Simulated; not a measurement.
# C₃H₅F: single points with varied inputs

Aim: run C₃H₅F under a spread of inputs, and see what each costs and gives.

Program: an electronic-structure code, Gaussian basis. Level of theory: the settings change from run to run. These are calculated values, not measurements.

## Step 1: The geometry

The geometry comes from an earlier relaxation with PBE0-D4 in a triple-zeta def2 set; it is a stationary point, not always the lowest conformer.

SMILES `C=CCF`, 9 atoms, charge 0, spin multiplicity 1.

Atoms are counted from 1 here; the program's logs count them from 0.

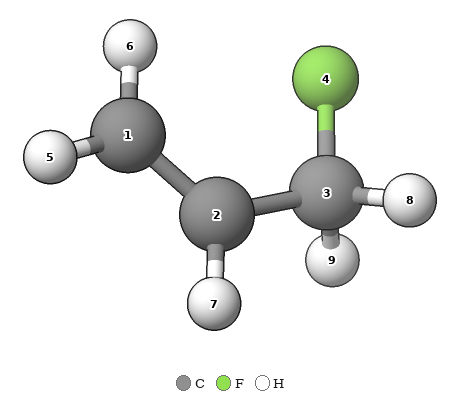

The geometry (carbon grey, fluorine green, hydrogen white); atoms are numbered from 1 in the order of the file.

## Step 2: B97/def2-SVP

This run has atoms shaken by 0.08 Å, high accuracy.

in.yaml reads:

```yaml
crystal:
  periodic: [false, false, false]
  atoms:
    - {symbol: C, position_ang: [-0.035867, 1.277929, 0.392643]}
    - {symbol: C, position_ang: [0.521357, 0.187023, -0.166694]}
    - {symbol: C, position_ang: [-0.215652, -1.068135, -0.328711]}
    - {symbol: F, position_ang: [-1.224977, -1.035696, 0.505430]}
    - {symbol: H, position_ang: [0.560034, 2.208637, 0.290326]}
    - {symbol: H, position_ang: [-1.092521, 1.217158, 0.967216]}
    - {symbol: H, position_ang: [1.258426, 0.308049, -0.765886]}
    - {symbol: H, position_ang: [-0.416525, -1.374468, -1.127816]}
    - {symbol: H, position_ang: [0.631050, -1.806683, 0.215901]}
basis:
  gaussian: {orbitals: def2-SVP}
hamiltonian: {xc: {name: B97}}
accuracy: high
output: {forces: true}
```

Run with:

```bash
dft run in.yaml --threads 2 --pin off --events-out ev --progress --plain --max-ram 22528MiB --backend cpu
```

Output:

```text
Functional definition: B97
  name "B97"
  cite "Becke, J. Chem. Phys. 107, 8554 (1997) doi:10.1063/1.475007"
  parameter cx = 0.1943
  parameter cx0 = 0.8094
  parameter cx1 = 0.5073
  parameter cx2 = 0.7481
  parameter css0 = 0.1737
  parameter css1 = 2.3487
  parameter css2 = -2.4868
  parameter cos0 = 0.9454
  parameter cos1 = 0.7471
  parameter cos2 = -4.5961
  exchange = spin_sum(e_x_unif_s*poly(b97_u_x, cx0, cx1, cx2)) + cx*exact_x
  correlation = spin_sum(e_c_pw_same_spin*poly(b97_u_same, css0, css1, css2))
      + integral(e_c_pw_opposite_spin*poly(b97_u_opposite, cos0, cos1, cos2))
1943 factors; integrals over basis functions are off by at most 3.4e-9 eV
mean field evaluation 1: about -5894.7842 eV, gradient 4.2e1 eV
mean field evaluation 2: about -5894.6327 eV, gradient 4.3e1 eV
mean field evaluation 4: about -5899.3801 eV, gradient 2.4e0 eV
mean field evaluation 8: about -5899.3860 eV, gradient 1.2e-1 eV
mean field evaluation 16: about -5899.3860 eV, gradient 3.4e-6 eV
mean field -5899.38604599 eV, -216.7984384428 hartree, gradient 3.3e-8 eV, S^2 0.000000; 0 other end points of the search recorded, 0 dependent functions left out
the calculation of the forces begins
reference -5899.38604780 eV, -216.7984385092 hartree; 16, 16 occupied and 65, 65 virtual orbitals, 1943 factors
Total energy: -5899.38604780 eV, -216.7984385092 hartree
Atom 0 at    -0.035867     1.277929     0.392643 Å, force    -1.258950    -0.123784     1.155647 eV/Å
Atom 1 at     0.521357     0.187023    -0.166694 Å, force    -6.221912     1.064113     2.200802 eV/Å
Atom 2 at    -0.215652    -1.068135    -0.328711 Å, force     7.737095     2.679771    15.428908 eV/Å
Atom 3 at    -1.224977    -1.035696     0.505430 Å, force    -3.162451    -0.602190     1.238942 eV/Å
Atom 4 at     0.560034     2.208637     0.290326 Å, force    -0.653805    -0.120205     0.475462 eV/Å
Atom 5 at    -1.092521     1.217158     0.967216 Å, force     2.643513     0.385523    -1.316964 eV/Å
Atom 6 at     1.258426     0.308049    -0.765886 Å, force     6.064939     0.848961    -4.031494 eV/Å
Atom 7 at    -0.416525    -1.374468    -1.127816 Å, force    -3.301782    -4.833755   -13.475635 eV/Å
Atom 8 at     0.631050    -1.806683     0.215901 Å, force    -1.846647     0.701566    -1.675668 eV/Å
Dipole moment:     0.170815    -0.026870    -0.256331 e Å
```

Wall time 9 s (2 threads of AMD EPYC 7R13, shared host); peak memory 0.44 GiB.

Largest force 17.467 eV/Å, dipole 1.49 D.

## Step 3: B2PLYP/STO-3G

This run has multiplicity 3, coordinates scaled by 1.05, finite nuclei, the search for lower states set to light.

in.yaml reads:

```yaml
crystal:
  periodic: [false, false, false]
  atoms:
    - {symbol: C, position_ang: [-0.018739, 1.388076, 0.396046]}
    - {symbol: C, position_ang: [0.502974, 0.260696, -0.226008]}
    - {symbol: C, position_ang: [-0.159268, -1.152767, -0.213135]}
    - {symbol: F, position_ang: [-1.398777, -1.163323, 0.530589]}
    - {symbol: H, position_ang: [0.518594, 2.388928, 0.345874]}
    - {symbol: H, position_ang: [-0.998045, 1.341257, 0.972969]}
    - {symbol: H, position_ang: [1.486870, 0.317180, -0.803451]}
    - {symbol: H, position_ang: [-0.387855, -1.502206, -1.286625]}
    - {symbol: H, position_ang: [0.547172, -1.926352, 0.265681]}
basis:
  gaussian: {orbitals: STO-3G, nuclear_model: gaussian}
magnetization: {spin_polarized: true, initial_magnetization: 2}
hamiltonian: {xc: {name: B2PLYP}}
scf: {lower_state_search: light}
output: {forces: true}
```

Same command.

Output:

```text
Functional definition: B2PLYP
  name "B2PLYP"
  cite "Grimme, J. Chem. Phys. 124, 034108 (2006) doi:10.1063/1.2148954"
  cite "Becke, Phys. Rev. A 38, 3098 (1988) doi:10.1103/PhysRevA.38.3098"
  cite "Lee, Yang & Parr, Phys. Rev. B 37, 785 (1988) doi:10.1103/PhysRevB.37.785"
  parameter a = 0.53
  parameter c = 0.27
  exchange = (1 - a)*b88_x + a*exact_x
  correlation = (1 - c)*lyp_c + c*(mp2_os + mp2_ss)
349 factors; integrals over basis functions are off by at most 4.4e-5 eV
mean field evaluation 1: about -5813.6509 eV, gradient 1.4e1 eV
mean field evaluation 2: about -5813.6967 eV, gradient 1.4e1 eV
mean field evaluation 4: about -5815.4595 eV, gradient 1.2e0 eV
mean field evaluation 8: about -5815.4851 eV, gradient 3.2e-2 eV
mean field evaluation 16: about -5815.4851 eV, gradient 3.3e-5 eV
mean field -5815.48510922 eV, -213.7151358866 hartree, gradient 4.9e-6 eV, S^2 2.013132; 0 other end points of the search recorded, 0 dependent functions left out
4 core orbitals not correlated: weight in the atoms' cores, before any rotation towards them, 1.000 or more for the frozen orbitals, at most 0.000 for the correlated occupied ones
reference -5815.48521474 eV, -213.7151397643 hartree; 13, 11 occupied and 8, 10 virtual orbitals, 349 factors
second order -4.93549302 eV of doubles, -0.00000000 eV of singles
the calculation of the forces begins
Total energy: -5816.81779786 eV, -213.7641112905 hartree
Atom 0 at    -0.018739     1.388076     0.396046 Å, force    -4.168787     8.727545     4.893819 eV/Å
Atom 1 at     0.502974     0.260696    -0.226008 Å, force     4.806946    -8.240679    -5.144889 eV/Å
Atom 2 at    -0.159268    -1.152767    -0.213135 Å, force    -0.881065    -0.202565     0.475014 eV/Å
Atom 3 at    -1.398777    -1.163323     0.530589 Å, force     1.318956     0.110845    -0.764087 eV/Å
Atom 4 at     0.518594     2.388928     0.345874 Å, force    -0.872411    -1.486188     0.119850 eV/Å
Atom 5 at    -0.998045     1.341257     0.972969 Å, force     1.479210     0.110401    -0.861014 eV/Å
Atom 6 at     1.486870     0.317180    -0.803451 Å, force    -1.499334    -0.056564     0.887446 eV/Å
Atom 7 at    -0.387855    -1.502206    -1.286625 Å, force     0.401941     0.294309     1.016650 eV/Å
Atom 8 at     0.547172    -1.926352     0.265681 Å, force    -0.585456     0.742897    -0.622789 eV/Å
Dipole moment:     0.175287     0.011009    -0.102605 e Å
```

It took 2 s on 2 threads of AMD EPYC 7R13, shared host.

Largest force 10.840 eV/Å, dipole 0.98 D, ⟨S²⟩ 2.013.

## Step 4: wB97/pcseg-2

Set apart from the defaults: charge +1, multiplicity 2, restricted open-shell orbitals, relativity set to scalar.

in.yaml reads:

```yaml
crystal:
  periodic: [false, false, false]
  atoms:
    - {symbol: C, position_ang: [-0.017847, 1.321977, 0.377186]}
    - {symbol: C, position_ang: [0.479023, 0.248282, -0.215246]}
    - {symbol: C, position_ang: [-0.151684, -1.097873, -0.202985]}
    - {symbol: F, position_ang: [-1.332169, -1.107927, 0.505323]}
    - {symbol: H, position_ang: [0.493899, 2.275170, 0.329404]}
    - {symbol: H, position_ang: [-0.950519, 1.277388, 0.926637]}
    - {symbol: H, position_ang: [1.416067, 0.302077, -0.765192]}
    - {symbol: H, position_ang: [-0.369386, -1.430672, -1.225357]}
    - {symbol: H, position_ang: [0.521116, -1.834621, 0.253029]}
basis:
  gaussian: {orbitals: pcseg-2}
total_charge: 1
magnetization: {spin_polarized: false, initial_magnetization: 1}
hamiltonian: {xc: {name: wB97}, pseudopotentials: {relativity: scalar}}
```

Same command.

Output:

```text
Functional definition: wB97
  name "wB97"
  cite "Chai & Head-Gordon, J. Chem. Phys. 128, 084106 (2008) doi:10.1063/1.2834918"
  cite "Becke, J. Chem. Phys. 107, 8554 (1997) doi:10.1063/1.475007"
  parameter omega = 0.4/bohr
  parameter cx1 = 1.13116
  parameter cx2 = -2.74915
  parameter cx3 = 12.0900
  parameter cx4 = -5.71642
  parameter css1 = -2.55352
  parameter css2 = 11.8926
  parameter css3 = -26.9452
  parameter css4 = 17.0927
  parameter cos1 = 3.99051
  parameter cos2 = -17.0066
  parameter cos3 = 1.07292
  parameter cos4 = 8.88211
  # The coefficients of nought are those of the uniform gas.
  exchange = spin_sum(e_x_unif_sr(omega)*poly(b97_u_x, 1, cx1, cx2, cx3, cx4)) + exact_x_lr(omega)
  correlation = spin_sum(e_c_pw_same_spin*poly(b97_u_same, 1, css1, css2, css3, css4))
      + integral(e_c_pw_opposite_spin*poly(b97_u_opposite, 1, cos1, cos2, cos3, cos4))
895 factors; their error is unknown
309 factors; integrals over basis functions are off by at most 2.8e-5 eV
mean field evaluation 1: about -5897.8252 eV, gradient 5.5e1 eV
mean field evaluation 2: about -5897.2960 eV, gradient 6.2e1 eV
mean field evaluation 4: about -5903.1667 eV, gradient 2.3e0 eV
mean field evaluation 8: about -5903.2300 eV, gradient 2.6e-1 eV
mean field evaluation 16: about -5903.1668 eV, gradient 3.9e-4 eV
mean field -5903.16682725 eV, -216.9373795911 hartree, gradient 6.0e-5 eV, S^2 0.750000; 0 other end points of the search recorded, 0 dependent functions left out
reference -5903.16681902 eV, -216.9373792889 hartree; 16, 15 occupied and 174, 175 virtual orbitals, 895 factors
Total energy: -5903.16681902 eV, -216.9373792889 hartree
Relativity: scalar
```

Wall time 9 s (2 threads of AMD EPYC 7R13, shared host); peak memory 0.41 GiB.

## Step 5: B2GP-PLYP/aug-cc-pVDZ

Set apart from the defaults: a grid of angular degree 23, finite nuclei.

in.yaml, as its differences from that of step 4:

```diff
@@ -13,5 +13,4 @@
 basis:
-  gaussian: {orbitals: pcseg-2}
-total_charge: 1
-magnetization: {spin_polarized: false, initial_magnetization: 1}
-hamiltonian: {xc: {name: wB97}, pseudopotentials: {relativity: scalar}}
+  gaussian: {orbitals: aug-cc-pVDZ, final_grid: {core_spheres: 8, valence_spheres: 7, degree: 23}, nuclear_model: gaussian}
+hamiltonian: {xc: {name: B2GP-PLYP}}
+output: {forces: true}
```

Same command.

Output:

```text
Functional definition: B2GP-PLYP
  name "B2GP-PLYP"
  cite "Karton, Tarnopolsky, Lamère, Schatz & Martin, J. Phys. Chem. A 112, 12868 (2008) doi:10.1021/jp801805p"
  cite "Becke, Phys. Rev. A 38, 3098 (1988) doi:10.1103/PhysRevA.38.3098"
  cite "Lee, Yang & Parr, Phys. Rev. B 37, 785 (1988) doi:10.1103/PhysRevB.37.785"
  parameter a = 0.65
  parameter c = 0.36
  exchange = (1 - a)*b88_x + a*exact_x
  correlation = (1 - c)*lyp_c + c*(mp2_os + mp2_ss)
1344 factors; integrals over basis functions are off by at most 6.1e-4 eV
mean field evaluation 1: about -5891.9172 eV, gradient 3.8e1 eV
mean field evaluation 2: about -5891.9185 eV, gradient 3.8e1 eV
mean field evaluation 4: about -5895.4107 eV, gradient 2.6e0 eV
mean field evaluation 8: about -5895.4275 eV, gradient 5.2e-2 eV
mean field evaluation 16: about -5895.4275 eV, gradient 1.7e-5 eV
mean field -5895.42750698 eV, -216.6529648173 hartree, gradient 2.7e-6 eV, S^2 0.000000; 0 other end points of the search recorded, 0 dependent functions left out
4 core orbitals not correlated: weight in the atoms' cores, before any rotation towards them, 1.000 or more for the frozen orbitals, at most 0.000 for the correlated occupied ones
reference -5895.42765599 eV, -216.6529702934 hartree; 12, 12 occupied and 121, 121 virtual orbitals, 1344 factors
second order -19.58678452 eV of doubles, -0.00000000 eV of singles
the calculation of the forces begins
Total energy: -5902.47889842 eV, -216.9120986731 hartree
Atom 0 at    -0.017847     1.321977     0.377186 Å, force    -0.294214     0.616217     0.345807 eV/Å
Atom 1 at     0.479023     0.248282    -0.215246 Å, force     0.318629    -0.444062    -0.313588 eV/Å
Atom 2 at    -0.151684    -1.097873    -0.202985 Å, force     0.526728    -0.213105    -0.376222 eV/Å
Atom 3 at    -1.332169    -1.107927     0.505323 Å, force    -0.634389    -0.001532     0.381810 eV/Å
Atom 4 at     0.493899     2.275170     0.329404 Å, force     0.090276     0.159075    -0.011517 eV/Å
Atom 5 at    -0.950519     1.277388     0.926637 Å, force    -0.150092    -0.001630     0.090490 eV/Å
Atom 6 at     1.416067     0.302077    -0.765192 Å, force     0.154238     0.008093    -0.089826 eV/Å
Atom 7 at    -0.369386    -1.430672    -1.225357 Å, force    -0.056452    -0.038856    -0.097836 eV/Å
Atom 8 at     0.521116    -1.834621     0.253029 Å, force     0.045275    -0.084200     0.070881 eV/Å
Dipole moment:     0.313690    -0.007820    -0.191125 e Å
```

Wall time 7 s (2 threads of AMD EPYC 7R13, shared host); peak memory 0.56 GiB.

Largest force 0.765 eV/Å, dipole 1.76 D.

(Continued in part 2 of 2.)
